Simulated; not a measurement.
# Vibrational spectrum of crystalline Eu

Eu in the cubic space group Im3̄m; a = 4.385 Å. Frequencies computed with PBE from force constants that density-functional perturbation theory gave on 4 × 4 × 4 wavevectors, at the computed lattice constants. The density of states beside it is slightly smoothed.

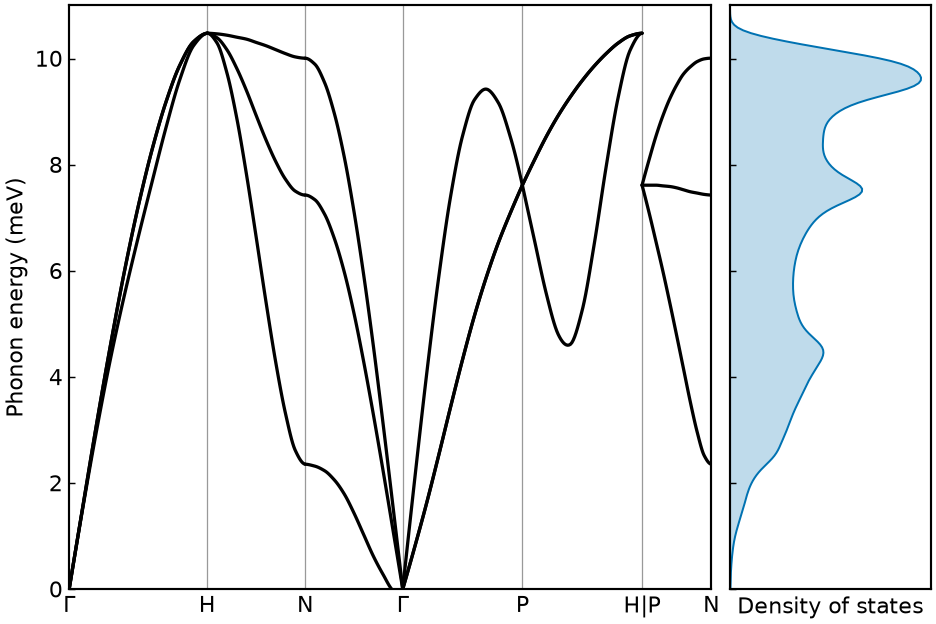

One atom in the primitive cell leaves just the three acoustic branches. The top of the dispersion is 10.5 meV, reached at H. Next to Γ, towards H, the slopes of the three acoustic branches are 1.6, 1.7 and 1.7 km/s; these are the speeds of sound in that direction. At 300 K the thermal energy kT corresponds to 25.9 meV; the harmonic heat capacity then reaches 99 % of the classical 3R per mole of atoms. The zero-point energy comes to 10.3 meV per atom.

| point | frequencies (meV) |
| --- | --- |
| Γ | 0.0 (3×) |
| H | 10.5 (3×) |
| N | 2.4, 7.4, 10.0 |
| P | 7.6 (3×) |

The run is spin-polarised and ferromagnetic; other magnetic orders weren't compared here.

The run (DFPT phonons, PBE, spin-polarised, Eu, 1 atom, k-mesh 16×16×16, cutoff 420 eV, q-mesh 4×4×4) took 14 min on 4 threads of Arm Neoverse V1, shared host.
